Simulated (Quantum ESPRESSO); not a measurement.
# Bands by layer and vacuum level of monolayer T-CdBr2, strain +2 %, part 2 of 3

Aim: the bands that angle-resolved photoemission would see on monolayer T-CdBr2, strain +2 %, and the vacuum level. Spin–orbit coupling is left out of the bands unless a step names it.

Quantum ESPRESSO 7.5; DFT, PBEsol, plane waves, ultrasoft GBRV pseudopotentials, scalar-relativistic.

So far, gap on the k-mesh (eV): step 2 (relaxation) 3.28.

## (3) Self-consistent run

The self-consistent run comes first.

Input file scf.in:

```
&control
  calculation = 'scf'
  prefix = 'pes'
  outdir = './tmp'
  pseudo_dir = './pp'
  tprnfor = .true.
/
&system
  ibrav = 0
  nat = 3
  ntyp = 2
  ecutwfc = 40.0
  ecutrho = 200.0
  occupations = 'smearing'
  nbnd = 21
  smearing = 'fd'
  degauss = 0.00147
/
&electrons
  conv_thr = 1.8e-08
  mixing_beta = 0.3
  electron_maxstep = 120
  mixing_mode = 'local-TF'
/
ATOMIC_SPECIES
Br 79.9040 br_pbesol_v1.4.uspp.F.UPF
Cd 112.4140 cd_pbesol_v1.uspp.F.UPF
CELL_PARAMETERS angstrom
 4.029000220 0.000000000 0.000000000
 -2.014500110 3.489214910 0.000000000
 0.000000000 0.000000000 18.111669420
ATOMIC_POSITIONS crystal
Br 0.333333330 0.666666670 0.584092380
Cd 0.666666670 0.333333330 0.500000000
Br 0.000000000 0.000000000 0.415907620
K_POINTS automatic
6 6 1 0 0 0
```

Run with:

```console
$ OMP_NUM_THREADS=1 mpirun -n 4 pw.x -nk 4 -in scf.in > scf.out
```

What it wrote:

```text
[banner, memory and clock lines left out]
Program PWSCF v.7.5 starts

          URL

     Message from routine setup:
     using ibrav=0 with symmetry is DISCOURAGED, use correct ibrav instead

     G-vector sticks info

     bravais-lattice index     =            0
     lattice parameter (alat)  =       7.6137  a.u.
     unit-cell volume          =    1718.2252 (a.u.)^3
     number of atoms/cell      =            3
     number of atomic types    =            2
     number of electrons       =        26.00
     number of Kohn-Sham states=           21
     kinetic-energy cutoff     =      40.0000  Ry
     charge density cutoff     =     200.0000  Ry
     scf convergence threshold =      1.8E-08
     mixing beta               =       0.3000
     number of iterations used =            8  local-TF  mixing
     Exchange-correlation= SLA  PW   PSX  PSC
                           (   1   4  10   8   0   0   0)

     celldm(1)=   7.613707  celldm(2)=   0.000000  celldm(3)=   0.000000
     celldm(4)=   0.000000  celldm(5)=   0.000000  celldm(6)=   0.000000

     crystal axes: (cart. coord. in units of alat)
               a(1) = (   1.000000   0.000000   0.000000 )
               a(2) = (  -0.500000   0.866025   0.000000 )
               a(3) = (   0.000000   0.000000   4.495326 )

     reciprocal axes: (cart. coord. in units 2 pi/alat)
               b(1) = (  1.000000  0.577351 -0.000000 )
               b(2) = (  0.000000  1.154701  0.000000 )
               b(3) = (  0.000000 -0.000000  0.222453 )

     PseudoPot. # 1 for Br read from file:
     ./pp/br_pbesol_v1.4.uspp.F.UPF
     Pseudo is Ultrasoft + core correction, Zval =  7.0
     Generated by new atomic code, or converted to UPF format
     Using radial grid of  879 points,  6 beta functions with:
                l(1) =   0
                l(2) =   0
                l(3) =   1
                l(4) =   1
                l(5) =   2
                l(6) =   2
     Q(r) pseudized with  8 coefficients,  rinner =    1.200   1.200   1.200
                                                       1.200   1.200

     PseudoPot. # 2 for Cd read from file:
     ./pp/cd_pbesol_v1.uspp.F.UPF
     Pseudo is Ultrasoft + core correction, Zval = 12.0
     Generated by new atomic code, or converted to UPF format
     Using radial grid of  889 points,  6 beta functions with:
                l(1) =   0
                l(2) =   0
                l(3) =   1
                l(4) =   1
                l(5) =   2
                l(6) =   2
     Q(r) pseudized with  6 coefficients,  rinner =    1.000   1.000   1.000
                                                       1.000   1.000

     atomic species   valence    mass     pseudopotential
     Br                7.00    79.90400     Br( 1.00)
     Cd               12.00   112.41400     Cd( 1.00)

     12 Sym. Ops., with inversion, found ( 6 have fractional translation)

   Cartesian axes

     site n.     atom                  positions (alat units)
         1        Br     tau(   1) = (  -0.0000000   0.5773500   2.6256857  )
         2        Cd     tau(   2) = (   0.5000000   0.2886750   2.2476630  )
         3        Br     tau(   3) = (   0.0000000   0.0000000   1.8696403  )

     number of k points=     7  Fermi-Dirac smearing, width (Ry)=  0.0015
                       cart. coord. in units 2pi/alat
        k(    1) = (   0.0000000   0.0000000   0.0000000), wk =   0.0555556
        k(    2) = (   0.0000000   0.1924502   0.0000000), wk =   0.3333333
        k(    3) = (   0.0000000   0.3849004   0.0000000), wk =   0.3333333
        k(    4) = (   0.0000000  -0.5773505   0.0000000), wk =   0.1666667
        k(    5) = (   0.1666667   0.2886753   0.0000000), wk =   0.3333333
        k(    6) = (   0.1666667   0.4811254   0.0000000), wk =   0.6666667
        k(    7) = (   0.3333333   0.5773505   0.0000000), wk =   0.1111111

     Dense  grid:    82103 G-vectors     FFT dimensions: (  36,  36, 160)

     Smooth grid:    58793 G-vectors     FFT dimensions: (  36,  36, 144)

     Initial potential from superposition of free atoms

     starting charge      25.4999, renormalised to      26.0000

     negative rho (up, down):  2.150E-02 0.000E+00
     Starting wfcs are   17 randomized atomic wfcs +    4 random wfcs

     per-process dynamical memory:    59.7 Mb

     Self-consistent Calculation

     iteration #  1     ecut=    40.00 Ry     beta= 0.30
     Davidson diagonalization with overlap
     ethr =  1.00E-02,  avg # of iterations =  8.4

     Threshold (ethr) on eigenvalues was too large:
     Diagonalizing with lowered threshold

     Davidson diagonalization with overlap
     ethr =  1.00E-04,  avg # of iterations = 12.1

     negative rho (up, down):  2.102E-02 0.000E+00

     total energy              =    -195.69972045 Ry
     estimated scf accuracy    <       0.02941556 Ry

     iteration #  2     ecut=    40.00 Ry     beta= 0.30
     Davidson diagonalization with overlap
     ethr =  1.13E-04,  avg # of iterations =  1.0

     negative rho (up, down):  2.021E-02 0.000E+00

     total energy              =    -195.69093972 Ry
     estimated scf accuracy    <       0.01911339 Ry

     iteration #  3     ecut=    40.00 Ry     beta= 0.30
     Davidson diagonalization with overlap
     ethr =  7.35E-05,  avg # of iterations =  2.0

     negative rho (up, down):  2.102E-02 0.000E+00

     total energy              =    -195.69390478 Ry
     estimated scf accuracy    <       0.00049437 Ry

     iteration #  4     ecut=    40.00 Ry     beta= 0.30
     Davidson diagonalization with overlap
     ethr =  1.90E-06,  avg # of iterations = 12.6

     negative rho (up, down):  2.110E-02 0.000E+00

     total energy              =    -195.69428393 Ry
     estimated scf accuracy    <       0.00015049 Ry

     iteration #  5     ecut=    40.00 Ry     beta= 0.30
     Davidson diagonalization with overlap
     ethr =  5.79E-07,  avg # of iterations =  5.6

     negative rho (up, down):  2.122E-02 0.000E+00

     total energy              =    -195.69425577 Ry
     estimated scf accuracy    <       0.00011163 Ry

     iteration #  6     ecut=    40.00 Ry     beta= 0.30
     Davidson diagonalization with overlap
     ethr =  4.29E-07,  avg # of iterations =  2.7

     negative rho (up, down):  2.121E-02 0.000E+00

     total energy              =    -195.69427361 Ry
     estimated scf accuracy    <       0.00001051 Ry

     iteration #  7     ecut=    40.00 Ry     beta= 0.30
     Davidson diagonalization with overlap
     ethr =  4.04E-08,  avg # of iterations = 11.0

     negative rho (up, down):  2.123E-02 0.000E+00

     total energy              =    -195.69429420 Ry
     estimated scf accuracy    <       0.00000694 Ry

     iteration #  8     ecut=    40.00 Ry     beta= 0.30
     Davidson diagonalization with overlap
     ethr =  2.67E-08,  avg # of iterations =  3.7

     negative rho (up, down):  2.134E-02 0.000E+00

     total energy              =    -195.69430468 Ry
     estimated scf accuracy    <       0.00001310 Ry

     iteration #  9     ecut=    40.00 Ry     beta= 0.30
     Davidson diagonalization with overlap
     ethr =  2.67E-08,  avg # of iterations =  4.6

     negative rho (up, down):  2.139E-02 0.000E+00

     total energy              =    -195.69430501 Ry
     estimated scf accuracy    <       0.00003987 Ry

     iteration # 10     ecut=    40.00 Ry     beta= 0.30
     Davidson diagonalization with overlap
     ethr =  2.67E-08,  avg # of iterations =  1.0

     negative rho (up, down):  2.139E-02 0.000E+00

     total energy              =    -195.69430456 Ry
     estimated scf accuracy    <       0.00003541 Ry

     iteration # 11     ecut=    40.00 Ry     beta= 0.30
     Davidson diagonalization with overlap
     ethr =  2.67E-08,  avg # of iterations =  1.0

     negative rho (up, down):  2.140E-02 0.000E+00

     total energy              =    -195.69430630 Ry
     estimated scf accuracy    <       0.00003435 Ry

     iteration # 12     ecut=    40.00 Ry     beta= 0.30
     Davidson diagonalization with overlap
     ethr =  2.67E-08,  avg # of iterations =  1.0

     negative rho (up, down):  2.140E-02 0.000E+00

     total energy              =    -195.69430600 Ry
     estimated scf accuracy    <       0.00003804 Ry

     iteration # 13     ecut=    40.00 Ry     beta= 0.30
     Davidson diagonalization with overlap
     ethr =  2.67E-08,  avg # of iterations =  1.0

     negative rho (up, down):  2.141E-02 0.000E+00

     total energy              =    -195.69430681 Ry
     estimated scf accuracy    <       0.00003749 Ry

     iteration # 14     ecut=    40.00 Ry     beta= 0.30
     Davidson diagonalization with overlap
     ethr =  2.67E-08,  avg # of iterations =  1.0

     negative rho (up, down):  2.143E-02 0.000E+00

     total energy              =    -195.69430810 Ry
     estimated scf accuracy    <       0.00003946 Ry

     iteration # 15     ecut=    40.00 Ry     beta= 0.30
     Davidson diagonalization with overlap
     ethr =  2.67E-08,  avg # of iterations =  1.0

     negative rho (up, down):  2.130E-02 0.000E+00

     total energy              =    -195.69429274 Ry
     estimated scf accuracy    <       0.00004258 Ry

     iteration # 16     ecut=    40.00 Ry     beta= 0.30
     Davidson diagonalization with overlap
     ethr =  2.67E-08,  avg # of iterations =  2.6

     negative rho (up, down):  2.127E-02 0.000E+00

     total energy              =    -195.69429307 Ry
     estimated scf accuracy    <       0.00001171 Ry

     iteration # 17     ecut=    40.00 Ry     beta= 0.30
     Davidson diagonalization with overlap
     ethr =  2.67E-08,  avg # of iterations =  2.0

     negative rho (up, down):  2.127E-02 0.000E+00

     total energy              =    -195.69429159 Ry
     estimated scf accuracy    <       0.00000661 Ry

     iteration # 18     ecut=    40.00 Ry     beta= 0.30
     Davidson diagonalization with overlap
     ethr =  2.54E-08,  avg # of iterations =  4.1

     negative rho (up, down):  2.127E-02 0.000E+00

     total energy              =    -195.69429276 Ry
     estimated scf accuracy    <       0.00000134 Ry

     iteration # 19     ecut=    40.00 Ry     beta= 0.30
     Davidson diagonalization with overlap
     ethr =  5.15E-09,  avg # of iterations =  4.6

     negative rho (up, down):  2.130E-02 0.000E+00

     total energy              =    -195.69429321 Ry
     estimated scf accuracy    <       0.00000076 Ry

     iteration # 20     ecut=    40.00 Ry     beta= 0.30
     Davidson diagonalization with overlap
     ethr =  2.92E-09,  avg # of iterations =  3.9

     negative rho (up, down):  2.134E-02 0.000E+00

     total energy              =    -195.69429268 Ry
     estimated scf accuracy    <       0.00000201 Ry

     iteration # 21     ecut=    40.00 Ry     beta= 0.30
     Davidson diagonalization with overlap
     ethr =  2.92E-09,  avg # of iterations =  3.0

     negative rho (up, down):  2.134E-02 0.000E+00

     total energy              =    -195.69429278 Ry
     estimated scf accuracy    <       0.00000031 Ry

     iteration # 22     ecut=    40.00 Ry     beta= 0.30
     Davidson diagonalization with overlap
     ethr =  1.20E-09,  avg # of iterations =  4.6

     negative rho (up, down):  2.134E-02 0.000E+00

     total energy              =    -195.69429286 Ry
     estimated scf accuracy    <       0.00000007 Ry

     iteration # 23     ecut=    40.00 Ry     beta= 0.30
     Davidson diagonalization with overlap
     ethr =  2.54E-10,  avg # of iterations =  5.0

     negative rho (up, down):  2.137E-02 0.000E+00

     total energy              =    -195.69429282 Ry
     estimated scf accuracy    <       0.00000003 Ry

     iteration # 24     ecut=    40.00 Ry     beta= 0.30
     Davidson diagonalization with overlap
     ethr =  1.08E-10,  avg # of iterations =  2.9

     negative rho (up, down):  2.137E-02 0.000E+00

     End of self-consistent calculation

          k = 0.0000 0.0000 0.0000 (  7335 PWs)   bands (ev):

   -17.3257 -16.8438 -10.5015 -10.5015 -10.3388 -10.1804 -10.1804  -6.6260
    -4.3086  -4.1389  -4.1389  -3.6867  -3.6866  -0.4061   1.5300   3.0891
     3.2937   4.1818   4.3037   4.3037   5.2553

          k = 0.0000 0.1925 0.0000 (  7361 PWs)   bands (ev):

   -17.2250 -16.8286 -10.4674 -10.4393 -10.2920 -10.1984 -10.1775  -6.6958
    -4.8717  -4.4071  -4.2735  -4.1836  -3.6962   0.2649   2.3288   3.1790
     3.5607   3.7449   4.7040   4.7315   5.3891

          k = 0.0000 0.3849 0.0000 (  7331 PWs)   bands (ev):

   -17.0030 -16.8061 -10.4308 -10.3508 -10.2105 -10.1632 -10.1314  -6.9876
    -5.9210  -4.8908  -4.8776  -3.9817  -3.7409   0.4233   2.4423   4.1819
     4.2748   4.8475   5.0840   5.1594   5.4135

          k = 0.0000-0.5774 0.0000 (  7346 PWs)   bands (ev):

   -16.8401 -16.8394 -10.4291 -10.3625 -10.1923 -10.0869 -10.0504  -7.1944
    -6.4046  -5.0955  -4.9843  -3.8982  -3.7661   0.1416   2.4359   4.4755
     4.6142   5.0659   5.8643   5.8954   6.1304

          k = 0.1667 0.2887 0.0000 (  7365 PWs)   bands (ev):

   -17.0637 -16.8085 -10.4285 -10.3378 -10.2387 -10.2095 -10.1505  -6.8765
    -5.4512  -5.2431  -4.4606  -4.0682  -3.9071   0.6952   3.1463   3.2837
     4.1018   4.2212   5.0118   5.1574   5.4177

          k = 0.1667 0.4811 0.0000 (  7330 PWs)   bands (ev):

   -16.8780 -16.8023 -10.3906 -10.3059 -10.1948 -10.1411 -10.1001  -7.1198
    -6.1229  -5.4647  -4.9978  -4.0845  -3.8559   0.5898   3.1792   4.1819
     4.8536   4.9422   5.3963   5.8179   6.0540

          k = 0.3333 0.5774 0.0000 (  7314 PWs)   bands (ev):

   -16.8073 -16.8073 -10.2874 -10.2874 -10.1704 -10.1704 -10.1443  -7.1282
    -5.8575  -5.8575  -5.4856  -4.0187  -4.0187   0.8191   3.9580   3.9580
     5.2745   5.5567   5.9805   5.9805   6.3444

     the Fermi energy is    -2.4819 ev

!    total energy              =    -195.69429283 Ry
     estimated scf accuracy    <          3.2E-09 Ry
     smearing contrib. (-TS)   =       0.00000000 Ry
     internal energy E=F+TS    =    -195.69429283 Ry

     The total energy is F=E-TS. E is the sum of the following terms:
     one-electron contribution =    -597.10633513 Ry
     hartree contribution      =     308.37955916 Ry
     xc contribution           =     -78.40253058 Ry
     ewald contribution        =     171.43501372 Ry

     convergence has been achieved in  24 iterations

     negative rho (up, down):  2.137E-02 0.000E+00

     Forces acting on atoms (cartesian axes, Ry/au):

     atom    1 type  1   force =     0.00000000   -0.00000000    0.00146073
     atom    2 type  2   force =     0.00000000    0.00000000    0.00000000
     atom    3 type  1   force =     0.00000000    0.00000000   -0.00146073

     Total force =     0.002066     Total SCF correction =     0.000130

     XML data file, charge density, pseudopotentials, collected wavefunctions

                                        0.00s GPU  (     238 calls)
```

It took 96 s on 4 MPI ranks of Intel Xeon at 2.50GHz (Skylake/Cascade Lake), shared host.

This step gave:

```
free energy : -2662.5565 eV
```

## (4) Planar potential and vacuum level

pp.x writes the bare plus Hartree potential and average.x takes its planar mean, whose flat part in the vacuum is the vacuum level.

Input file pp.in:

```
&inputpp
  prefix = 'pes'
  outdir = './tmp'
  filplot = 'v.dat'
  plot_num = 11
/
```

Input file average.in:

```
1
v.dat
1.0
400
3
3.779
```

Run with:

```console
$ OMP_NUM_THREADS=1 pp.x -in pp.in > pp.out
$ OMP_NUM_THREADS=1 average.x < average.in > average.out
```

What it wrote:

```text
[banner, memory and clock lines left out]
Program POST-PROC v.7.5 starts

          URL

     ./tmp/pes.save/

     IMPORTANT: XC functional enforced from input :
     Exchange-correlation= PBESOL
                           (   1   4  10   8   0   0   0)
     Any further DFT definition will be discarded
     Please, verify this is what you really want

     G-vector sticks info

     negative rho (up, down):  2.137E-02 0.000E+00

     Calling punch_plot, plot_num =  11
     Writing data to file  v.dat
     Message from routine chdens:
     namelist plot not found or invalid, exiting
```

It took 5.5 s on 1 MPI rank.

This step gave:

```
ionisation potential, upper face                                    : 7.269 eV
upper vacuum level less the lowest empty level (Kohn–Sham affinity) : 3.988 eV
ionisation potential, lower face                                    : 7.269 eV
```

From the valence-band maximum. Table of planar mean, electrostatic potential by z:

```csv
z (Å),"planar mean, electrostatic potential (eV)"
0,7.27
2,7.27
4,7.27
6,6.96
8,0.254
10,-1.10
12,6.83
14,7.27
16,7.27
18,7.27
```

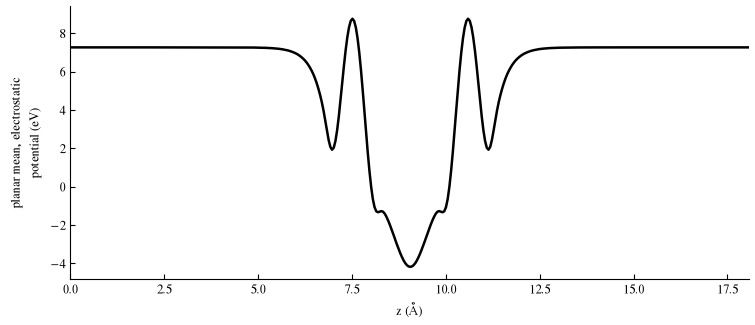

Planar mean, electrostatic potential against z.

(Continued in part 3 of 3.)

[Logs are printed without paths, hosts, clocks, repeated set-up lines and the standing remarks that a program may print on its own settings, such as how far it seeks lower states.]

[Hosts, paths, dates, database ids (printed as entryN), source tags and the programs' standing remarks are cut or masked in the printed files.]

[Maps of the electrostatic potential energy from the unnamed code leave out the sawtooth potential of an applied field or a dipole correction, so their vacuum need not be flat; work functions include it.]
